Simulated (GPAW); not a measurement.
**Collinear magnetic orders of Fe3Ge with GPAW**

Does Fe3Ge prefer parallel or opposed moments, or none?

Method: PBE; plane waves with GPAW's PAW setups, scalar-relativistic, in GPAW 26.7.0.

### 1. The starting structure

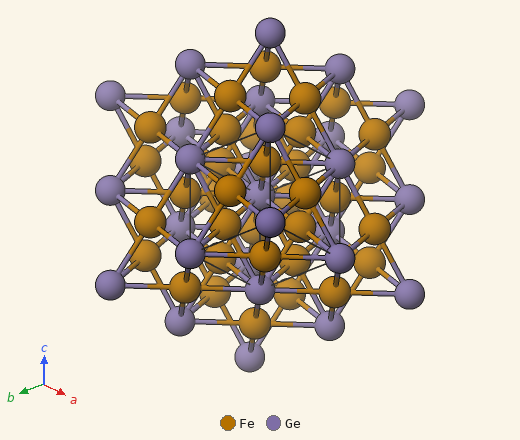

Start, viewed from a free direction; iron orange, germanium purple. 2×2×2 cells are drawn. Some periodic images of atoms are drawn too.

The cell comes from a database of computed structures and need not be the stable phase.

### 2. Run 1 (ferro +++)

Parallel moments need no larger cell; this start tests for a ferromagnetic state only.

Contents of order1.py:

```python
import json
import numpy as np
from ase import Atoms
from ase.parallel import paropen, parprint
from gpaw import GPAW

atoms = Atoms(['Fe', 'Fe', 'Fe', 'Ge'],
    cell=[[3.66050052, 0.0, 0.0],
         [0.0, 3.66050052, 0.0],
         [0.0, 0.0, 3.66050052]],
    scaled_positions=[[0.0, 0.5, 0.5],
         [0.5, 0.5, 0.0],
         [0.5, 0.0, 0.5],
         [0.0, 0.0, 0.0]],
    pbc=True,
    magmoms=[2.8, 2.8, 2.8, 0.0])
atoms.calc = GPAW(mode={'name': 'pw', 'ecut': 550},
    xc='PBE',
    kpts={'size': (8, 8, 8), 'gamma': True},
    occupations={'name': 'fermi-dirac', 'width': 0.05},
    convergence={'density': 1e-05, 'energy': 1e-05},
    maxiter=200,
    symmetry={'tolerance': 1e-4},
    txt='order1.txt')
e = atoms.get_potential_energy(force_consistent=True)
res = {'free_energy': e, 'energy_sigma0': atoms.get_potential_energy(), 'fermi_energy': atoms.calc.get_fermi_level()}
res['moments'] = atoms.get_magnetic_moments().tolist()
res['total'] = atoms.get_magnetic_moment()
parprint('site moments (muB):', np.round(res['moments'], 3))
parprint(f"total moment: {res['total']:.3f} muB")
parprint(f'free energy: {e:.6f} eV')
atoms.calc.write('order1.gpw')
with paropen('results.json', 'w') as f:
    json.dump(res, f)
```

The run is started by

```
OMP_NUM_THREADS=1 mpirun -n 4 gpaw python order1.py > order1.log
```

What it wrote:

```text
site moments (muB): [ 2.203  2.203  2.203 -0.079]
total moment: 6.500 muB
free energy: -31.989789 eV

--- order1.txt ---
Input parameters:
  mode=PW(ecut=550),
  convergence={'density': 1e-05, 'energy': 1e-05},
  kpts=MonkhorstPack(size=(8, 8, 8), gamma=True),
  maxiter=200,
  occupations=Occupations(name='fermi-dirac', width=0.05),
  symmetry=Symmetry(tolerance=0.0001),
  xc=XC(name='PBE')

Diagonalizing LCAO Hamiltonian
Converting LCAO to pw mode
   .--------.
  /|        |
 * |        |
 |Fe        |
 | .-Fe-----.
 |/    Fe  /
 Ge-------*

Atoms  # Å, Bohr magnetons
|   | symbol |        x |        y |        z |    initial magnetic moments |
|---|--------|----------|----------|----------|-----------------------------|
| 0 |     Fe | 0.000000 | 1.830250 | 1.830250 | ( 0.0000,  0.0000,  2.8000) |
| 1 |     Fe | 1.830250 | 1.830250 | 0.000000 | ( 0.0000,  0.0000,  2.8000) |
| 2 |     Fe | 1.830250 | 0.000000 | 1.830250 | ( 0.0000,  0.0000,  2.8000) |
| 3 |     Ge | 0.000000 | 0.000000 | 0.000000 | ( 0.0000,  0.0000,  0.0000) |

Unit cell  # Å
| periodic |        x |        y |        z |  lengths |    angles |
|----------|----------|----------|----------|----------|-----------|
|      yes | 3.660501 | 0.000000 | 0.000000 | 3.660501 | 90.000000 |
|      yes | 0.000000 | 3.660501 | 0.000000 | 3.660501 | 90.000000 |
|      yes | 0.000000 | 0.000000 | 3.660501 | 3.660501 | 90.000000 |

Number of symmetries: 48

BZ-sampling:
  Number of BZ points: 512
  Number of IBZ points: 35

  Monkhorst-Pack size: [8, 8, 8]
  Monkhorst-Pack shift: [0.0625, 0.0625, 0.0625]

K-points  # in reciprocal-cell coordinates
|     |                                coordinates |     weight |
|-----|--------------------------------------------|------------|
|   0 | (  0.00000000,   0.00000000,   0.00000000) | 0.00195312 |
|   1 | (  0.12500000,   0.00000000,   0.00000000) | 0.01171875 |
|   2 | (  0.12500000,   0.12500000,   0.00000000) | 0.02343750 |
|   3 | (  0.12500000,   0.12500000,   0.12500000) | 0.01562500 |
|   4 | (  0.25000000,   0.00000000,   0.00000000) | 0.01171875 |
|   5 | (  0.25000000,   0.12500000,   0.00000000) | 0.04687500 |
|   6 | (  0.25000000,   0.12500000,   0.12500000) | 0.04687500 |
|   7 | (  0.25000000,   0.25000000,   0.00000000) | 0.02343750 |
|   8 | (  0.25000000,   0.25000000,   0.12500000) | 0.04687500 |
|   9 | (  0.25000000,   0.25000000,   0.25000000) | 0.01562500 |
| ... |                                            |            |
|  34 | (  0.50000000,   0.50000000,   0.50000000) | 0.00195312 |

Plane wave coefficients: 1472
Cutoff: 550.0 eV

Spin-components: 2 (collinear spins)
Bands:           26
Projectors:      23
Spin-degeneracy: 1
Datatype:        complex128

Parallelization:
  kpt:    4
  domain: 1
  band:   1

Density:
  Valence electrons: 28.0
  Components: 2
  Grid points: [20 20 20]
  Charge: 0.0  # |e|

Potential:
  Grid points: [20 20 20]

species:
  Fe:
    name:    Iron
    Z:       26.0
    valence: 8
    core:    18
    charge:  0.0  # [|e|]
    compensation charges:
      type: gauss
      rc: 0.33  # [Å]
      lmax: 2
    cutoffs:
      filter: 2.06  # [Å]
      core: 2.67  # [Å]
    projectors
    | kind |    occ | energy [eV] | rcut [Å] |
    |------|--------|-------------|----------|
    |   4s |  2.000 |      -5.291 |    1.164 |
    |   4p |  0.000 |      -1.326 |    1.058 |
    |   3d |  6.000 |      -7.505 |    1.058 |
    |    s |        |      21.920 |    1.164 |
    |    p |        |      25.885 |    1.058 |
    |    d |        |      19.706 |    1.058 |

    Using partial waves for Fe as LCAO basis

  Ge:
    name:    Germanium
    Z:       32.0
    valence: 4
    core:    28
    charge:  0.0  # [|e|]
    compensation charges:
      type: gauss
      rc: 0.32  # [Å]
      lmax: 2
    cutoffs:
      filter: 1.77  # [Å]
      core: 3.42  # [Å]
    projectors
    | kind |    occ | energy [eV] | rcut [Å] |
    |------|--------|-------------|----------|
    |   4s |  2.000 |     -11.726 |    1.005 |
    |   4p |  2.000 |      -3.896 |    1.005 |
    |    s |        |      15.485 |    1.005 |
    |    p |        |      23.315 |    1.005 |
    |    d |        |       0.000 |    1.005 |

    Using partial waves for Ge as LCAO basis

Reference energy: -160956.001652  # eV

eigensolver:
  PPCG
  Converge bands: occupied
  niter=2

density mixing:
  MSR1-Mixer
  Pratt-step length: 0.05
  Maximum mixing coefficient: 0.75
  Old densities: 10
  SVD Regularization: 0.005
  Good broyden scale: 1.0
  Trust region scale: 1.0
  Backstep threshold: 4.0
  History deletion threshold: 6.0
  Fourier metric: weight=20.0, sigma=0.015

occupation numbers:
  Fermi-Dirac:
    width: 0.0500  # eV

poisson solver:
  ecut: 4400.0  # eV

xc functional:
  name: PBE with 2 nearest neighbor stencil

convergence criteria:
- Maximum integral of absolute [dens]ity change: 1e-05 electrons / valence electron
- Maximum [total energy] change in last 3 cyles: 1e-05 eV / valence electron
- Maximum integral of absolute [eigenst]ate change: 4e-08 eV^2 / valence electron
maximum number of iterations: 200

SCF iterations
|iter     |      energy | eigst |  dens |  magmom |
|---------|-------------|-------|-------|---------|
|iter:   1|       0s |  -31.792410 | +0.42 |       |  +8.4159|
|iter:   2|       1s |  -31.780730 | -1.67 | -0.99 |  +8.3375|
|iter:   3|       1s |  -31.932132 | -1.70 | -1.02 |  +7.4076|
|iter:   4|       1s |  -31.948000 | -2.28 | -1.32 |  +7.0403|
|iter:   5|       2s |  -31.967861 | -3.32 | -1.70 |  +6.8224|
|iter:   6|       2s |  -31.978149 | -3.46 | -1.92 |  +6.5216|
|iter:   7|       3s |  -31.978505 | -4.74 | -2.54 |  +6.5003|
|iter:   8|       3s |  -31.978540 | -5.28 | -2.93 |  +6.4945|
|iter:   9|       3s |  -31.978544c| -6.35 | -3.43 |  +6.4987|
|iter:  10|       4s |  -31.978541c| -7.07 | -3.94 |  +6.4997|
|iter:  11|       4s |  -31.978540c| -7.86c| -4.84 |  +6.4998|
|iter:  12|       4s |  -31.978540c| -8.20c| -5.30c|  +6.4998|

Converged in 12 steps
Energy contributions relative to reference atoms: (reference = -160956.001652)

Energy contributions:
  Kinetic:          39.836366
  Coulomb:         -32.621364
  Zero:              0.177816
  External:          0.000000
  Xc:              -39.360109
  Entropy:          -0.022498
  Spinorbit:         0.000000
  ----------------------------
  Free energy:     -31.989789
  Extrapolated:    -31.978540

dipole moment: (-20.807838, -20.807838, -20.807838)  # |e|*Ang

Total magnetic moment: (0.000000, 0.000000, 6.499807)

Local magnetic moments
|        x |        y |         z |
|----------|----------|-----------|
| 0.000000 | 0.000000 |  2.203124 |  # Fe   0
| 0.000000 | 0.000000 |  2.203124 |  # Fe   1
| 0.000000 | 0.000000 |  2.203124 |  # Fe   2
| 0.000000 | 0.000000 | -0.079415 |  # Ge   3

Fermi level: 10.816
Eigenvalues  # (at kpt = [0.000, 0.000, 0.000])
| band index |      eig [eV] | occ [0-1] |      eig [eV] | occ [0-1] |
|------------|---------------|-----------|---------------|-----------|
|          0 |        -1.406 |     1.000 |        -1.397 |     1.000 |
|        ... |               |           |               |           |
|          7 |         8.621 |     1.000 |         9.543 |     1.000 |
|          8 |         8.621 |     1.000 |         9.543 |     1.000 |
|          9 |         8.621 |     1.000 |         9.543 |     1.000 |
|         10 |         9.330 |     1.000 |        11.050 |     0.009 |
|         11 |         9.330 |     1.000 |        11.050 |     0.009 |
|         12 |         9.554 |     1.000 |        11.050 |     0.009 |
|         13 |         9.554 |     1.000 |        12.192 |     0.000 |
|         14 |         9.554 |     1.000 |        12.192 |     0.000 |
|         15 |        10.070 |     1.000 |        12.239 |     0.000 |
|         16 |        10.447 |     0.999 |        12.516 |     0.000 |
|         17 |        10.447 |     0.999 |        12.516 |     0.000 |
|         18 |        10.447 |     0.999 |        12.516 |     0.000 |
|         19 |        13.765 |     0.000 |        14.943 |     0.000 |
|         20 |        17.330 |     0.000 |        18.442 |     0.000 |
|         21 |        17.330 |     0.000 |        18.442 |     0.000 |
|        ... |               |           |               |           |
|         25 |        23.392 |     0.000 |        23.900 |     0.000 |

No gap
No difference between direct/indirect transitions
```

The job ended after 7.4 s (4 MPI ranks of AMD EPYC 9R45, shared host; peak memory 0.73 GiB).

Spin moment in the augmentation sphere by atom:

```
atom  spin moment in the augmentation sphere (μB)
 Fe1                                         2.20
 Fe2                                         2.20
 Fe3                                         2.20
 Ge4                                        -0.08
```

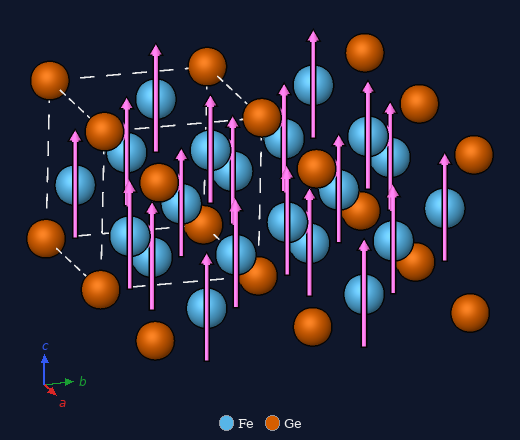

Spin moment in the augmentation sphere as arrows, the longest 2.20 μB. Up and down stand for the sign. Arrows give size and sign along the axis of quantisation, drawn up and down the page. 2×2×1 cells are drawn. Some periodic images of atoms are drawn too.

This step gave:

| Property | Result |
| --- | --- |
| magnetization | 6.500 μB |
| final state | ferromagnetic |

After 12 cycles the largest moment stands at 2.20 μB.

### 3. Start 2: antiferro q=(0,1/2,1/2) +-+-+-

An opposed order shows whether the pairs that it reverses prefer unlike signs.

The cell is doubled to 8 atoms to hold this order. Its mesh is chosen so that both cells sample the same points.

Contents of order2.py:

```python
import json
import numpy as np
from ase import Atoms
from ase.parallel import paropen, parprint
from gpaw import GPAW

atoms = Atoms(['Fe', 'Fe', 'Fe', 'Fe', 'Fe', 'Fe', 'Ge', 'Ge'],
    cell=[[3.66050052, 0.0, 0.0],
         [0.0, 7.32100104, 0.0],
         [0.0, 3.66050052, 3.66050052]],
    scaled_positions=[[0.0, 0.0, 0.5],
         [0.0, 0.5, 0.5],
         [0.5, 0.25, 0.0],
         [0.5, 0.75, 0.0],
         [0.5, 0.75, 0.5],
         [0.5, 0.25, 0.5],
         [0.0, 0.0, 0.0],
         [0.0, 0.5, 0.0]],
    pbc=True,
    magmoms=[2.8, -2.8, 2.8, -2.8, 2.8, -2.8, 0.0, 0.0])
atoms.calc = GPAW(mode={'name': 'pw', 'ecut': 550},
    xc='PBE',
    kpts={'size': (8, 4, 8), 'gamma': True},
    occupations={'name': 'fermi-dirac', 'width': 0.05},
    convergence={'density': 1e-05, 'energy': 1e-05},
    maxiter=200,
    symmetry={'tolerance': 1e-4},
    txt='order2.txt')
e = atoms.get_potential_energy(force_consistent=True)
res = {'free_energy': e, 'energy_sigma0': atoms.get_potential_energy(), 'fermi_energy': atoms.calc.get_fermi_level()}
res['moments'] = atoms.get_magnetic_moments().tolist()
res['total'] = atoms.get_magnetic_moment()
parprint('site moments (muB):', np.round(res['moments'], 3))
parprint(f"total moment: {res['total']:.3f} muB")
parprint(f'free energy: {e:.6f} eV')
atoms.calc.write('order2.gpw')
with paropen('results.json', 'w') as f:
    json.dump(res, f)
```

The run is started by

```
OMP_NUM_THREADS=1 mpirun -n 4 gpaw python order2.py > order2.log
```

What it wrote:

```text
site moments (muB): [ 2.116 -2.116  2.021 -2.021  2.021 -2.021 -0.003  0.003]
total moment: 0.000 muB
free energy: -63.115871 eV

--- order2.txt ---
Input parameters:
  mode=PW(ecut=550),
  convergence={'density': 1e-05, 'energy': 1e-05},
  kpts=MonkhorstPack(size=(8, 4, 8), gamma=True),
  maxiter=200,
  occupations=Occupations(name='fermi-dirac', width=0.05),
  symmetry=Symmetry(tolerance=0.0001),
  xc=XC(name='PBE')

Diagonalizing LCAO Hamiltonian
Converting LCAO to pw mode

                Fe
          Fe
              Fe
        Fe     Fe
         Ge
             Fe
       Ge

Atoms  # Å, Bohr magnetons
|   | symbol |        x |        y |        z |    initial magnetic moments |
|---|--------|----------|----------|----------|-----------------------------|
| 0 |     Fe | 0.000000 | 1.830250 | 1.830250 | ( 0.0000,  0.0000,  2.8000) |
| 1 |     Fe | 0.000000 | 5.490751 | 1.830250 | ( 0.0000,  0.0000, -2.8000) |
| 2 |     Fe | 1.830250 | 1.830250 | 0.000000 | ( 0.0000,  0.0000,  2.8000) |
| 3 |     Fe | 1.830250 | 5.490751 | 0.000000 | ( 0.0000,  0.0000, -2.8000) |
| 4 |     Fe | 1.830250 | 7.321001 | 1.830250 | ( 0.0000,  0.0000,  2.8000) |
| 5 |     Fe | 1.830250 | 3.660501 | 1.830250 | ( 0.0000,  0.0000, -2.8000) |
| 6 |     Ge | 0.000000 | 0.000000 | 0.000000 | ( 0.0000,  0.0000,  0.0000) |
| 7 |     Ge | 0.000000 | 3.660501 | 0.000000 | ( 0.0000,  0.0000,  0.0000) |

Unit cell  # Å
| periodic |        x |        y |        z |  lengths |    angles |
|----------|----------|----------|----------|----------|-----------|
|      yes | 3.660501 | 0.000000 | 0.000000 | 3.660501 | 45.000000 |
|      yes | 0.000000 | 7.321001 | 0.000000 | 7.321001 | 90.000000 |
|      yes | 0.000000 | 3.660501 | 3.660501 | 5.176729 | 90.000000 |

Number of symmetries: 2

BZ-sampling:
  Number of BZ points: 256
  Number of IBZ points: 90

  Monkhorst-Pack size: [8, 4, 8]
  Monkhorst-Pack shift: [0.0625, 0.125, 0.0625]

Plane wave coefficients: 2912
Cutoff: 550.0 eV

Spin-components: 2 (collinear spins)
Bands:           38
Projectors:      46
Spin-degeneracy: 1
Datatype:        complex128

Parallelization:
  kpt:    4
  domain: 1
  band:   1

Density:
  Valence electrons: 56.0
  Components: 2
  Grid points: [20 40 28]
  Charge: 0.0  # |e|

Potential:
  Grid points: [20 40 28]

[... setups left out ...]
Reference energy: -321912.003305  # eV

eigensolver:
  PPCG
  Converge bands: occupied
  niter=2

density mixing:
  MSR1-Mixer
  Pratt-step length: 0.05
  Maximum mixing coefficient: 0.75
  Old densities: 10
  SVD Regularization: 0.005
  Good broyden scale: 1.0
  Trust region scale: 1.0
  Backstep threshold: 4.0
  History deletion threshold: 6.0
  Fourier metric: weight=20.0, sigma=0.015

occupation numbers:
  Fermi-Dirac:
    width: 0.0500  # eV

poisson solver:
  ecut: 4400.0  # eV

xc functional:
  name: PBE with 2 nearest neighbor stencil

convergence criteria:
- Maximum integral of absolute [dens]ity change: 1e-05 electrons / valence electron
- Maximum [total energy] change in last 3 cyles: 1e-05 eV / valence electron
- Maximum integral of absolute [eigenst]ate change: 4e-08 eV^2 / valence electron
maximum number of iterations: 200

SCF iterations
|iter     |      energy | eigst |  dens |  magmom |
|---------|-------------|-------|-------|---------|
|iter:   1|       0s |  -62.737927 | +0.48 |       |  +0.0000|
|iter:   2|       3s |  -62.778285 | -1.19 | -1.05 |  +0.0000|
|iter:   3|       7s |  -65.600390 | -0.59 | -1.07 |  -0.0000|
|iter:   4|      10s |  -70.353494 | +0.16 | -0.71 |  +0.0000|
|iter:   5|      13s |  -63.002137 | -0.33 | -0.56 |  +0.0000|
|iter:   6|      16s |  -63.010083 | -1.64 | -1.62 |  +0.0000|
|iter:   7|      19s |  -63.054829 | -2.56 | -1.76 |  +0.0000|
|iter:   8|      23s |  -63.106618 | -2.45 | -1.89 |  +0.0000|
|iter:   9|      26s |  -63.077309 | -2.61 | -1.71 |  -0.0000|
|iter:  10|      29s |  -63.077515 | -3.67 | -2.19 |  +0.0000|
|iter:  11|      33s |  -63.078203 | -3.89 | -2.45 |  -0.0000|
|iter:  12|      36s |  -63.078766 | -4.05 | -2.59 |  +0.0000|
|iter:  13|      39s |  -63.078800 | -4.92 | -3.06 |  -0.0000|
|iter:  14|      43s |  -63.079141c| -4.76 | -3.32 |  +0.0004|
|iter:  15|      46s |  -63.078845c| -4.82 | -2.69 |  -0.0000|
|iter:  16|      49s |  -63.078864c| -5.67 | -3.49 |  -0.0000|
|iter:  17|      53s |  -63.078846c| -5.39 | -3.23 |  +0.0001|
|iter:  18|      56s |  -63.078872c| -5.58 | -3.21 |  +0.0003|
|iter:  19|      59s |  -63.078851c| -5.90 | -3.38 |  +0.0000|
|iter:  20|      62s |  -63.078849c| -5.81 | -3.82 |  +0.0002|
|iter:  21|      66s |  -63.078851c| -6.03 | -3.39 |  +0.0000|
|iter:  22|      69s |  -63.078859c| -6.95 | -4.19 |  +0.0000|
|iter:  23|      72s |  -63.078858c| -7.38 | -4.07 |  +0.0000|
|iter:  24|      76s |  -63.078859c| -7.51c| -4.34 |  +0.0000|
|iter:  25|      79s |  -63.078860c| -7.83c| -4.24 |  +0.0000|
|iter:  26|      81s |  -63.078860c| -8.43c| -4.90 |  +0.0000|
|iter:  27|      82s |  -63.078860c| -8.46c| -5.20c|  +0.0000|

Converged in 27 steps
Energy contributions relative to reference atoms: (reference = -321912.003305)

Energy contributions:
  Kinetic:          71.998356
  Coulomb:         -59.110240
  Zero:              0.371670
  External:          0.000000
  Xc:              -76.301636
  Entropy:          -0.074021
  Spinorbit:         0.000000
  ----------------------------
  Free energy:     -63.115871
  Extrapolated:    -63.078860

dipole moment: (-41.646749, -83.245234, -41.598604)  # |e|*Ang

Total magnetic moment: (0.000000, 0.000000, 0.000001)

Local magnetic moments
|        x |        y |         z |
|----------|----------|-----------|
| 0.000000 | 0.000000 |  2.116076 |  # Fe   0
| 0.000000 | 0.000000 | -2.116081 |  # Fe   1
| 0.000000 | 0.000000 |  2.020974 |  # Fe   2
| 0.000000 | 0.000000 | -2.020974 |  # Fe   3
| 0.000000 | 0.000000 |  2.020965 |  # Fe   4
| 0.000000 | 0.000000 | -2.020962 |  # Fe   5
| 0.000000 | 0.000000 | -0.002581 |  # Ge   6
| 0.000000 | 0.000000 |  0.002582 |  # Ge   7

Fermi level: 10.572
Eigenvalues  # (at kpt = [0.000, 0.000, 0.000])
| band index |      eig [eV] | occ [0-1] |      eig [eV] | occ [0-1] |
|------------|---------------|-----------|---------------|-----------|
|          0 |        -1.373 |     1.000 |        -1.373 |     1.000 |
|        ... |               |           |               |           |
|         20 |         9.299 |     1.000 |         9.299 |     1.000 |
|         21 |         9.476 |     1.000 |         9.476 |     1.000 |
|         22 |         9.567 |     1.000 |         9.567 |     1.000 |
|         23 |         9.570 |     1.000 |         9.570 |     1.000 |
|         24 |         9.583 |     1.000 |         9.583 |     1.000 |
|         25 |         9.821 |     1.000 |         9.821 |     1.000 |
|         26 |         9.959 |     1.000 |         9.959 |     1.000 |
|         27 |        10.167 |     1.000 |        10.167 |     1.000 |
|         28 |        10.790 |     0.012 |        10.790 |     0.012 |
|         29 |        10.991 |     0.000 |        10.991 |     0.000 |
|         30 |        11.107 |     0.000 |        11.107 |     0.000 |
|         31 |        11.224 |     0.000 |        11.224 |     0.000 |
|         32 |        11.486 |     0.000 |        11.486 |     0.000 |
|         33 |        11.558 |     0.000 |        11.558 |     0.000 |
|         34 |        11.567 |     0.000 |        11.567 |     0.000 |
|         35 |        11.761 |     0.000 |        11.761 |     0.000 |
|        ... |               |           |               |           |
|         37 |        12.533 |     0.000 |        12.533 |     0.000 |

No gap
No difference between direct/indirect transitions
```

It took 93 s on 4 MPI ranks; peak memory 1.3 GiB.

Spin moment in the augmentation sphere by atom:

```
atom  spin moment in the augmentation sphere (μB)
 Fe1                                         2.12
 Fe2                                        -2.12
 Fe3                                         2.02
 Fe4                                        -2.02
 Fe5                                         2.02
 Fe6                                        -2.02
 Ge7                                         0.00
 Ge8                                         0.00
```

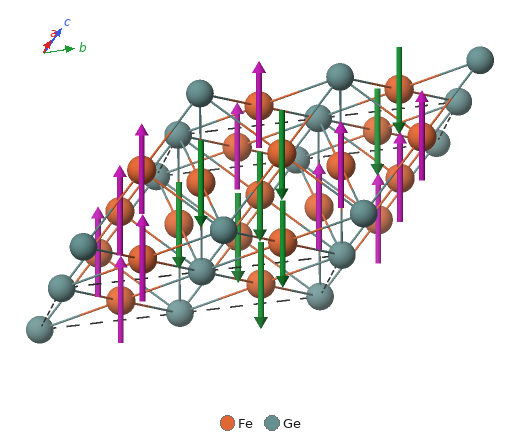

Spin moment in the augmentation sphere as arrows, the longest 2.12 μB. Up and down stand for the sign. Arrows give size and sign along the axis of quantisation, drawn up and down the page. The two directions have two colours. 2×1×1 cells are drawn. Some periodic images of atoms are drawn too.

Read from the output:

| Property | Result |
| --- | --- |
| magnetization | 0 μB |
| final state | antiferromagnetic |

It lies 144 meV a seeded atom over the first start, and its largest moment is 2.12 μB against 2.20 μB.

(Part 1 of 2 ends here.)

[Logs and program files are shortened in this print: banners, set-up blocks, solver, clock and traceback lines can be left out without a mark of their own.]

[Logs are printed without paths, hosts, clocks, repeated set-up lines and the standing remarks that a program may print on its own settings, such as how far it seeks lower states.]

[Hosts, paths, dates, database ids (printed as entryN), source tags and the programs' standing remarks are cut or masked in the printed files.]

[Where a cell is said to come from a database of computed structures, the database is the Materials Project.]
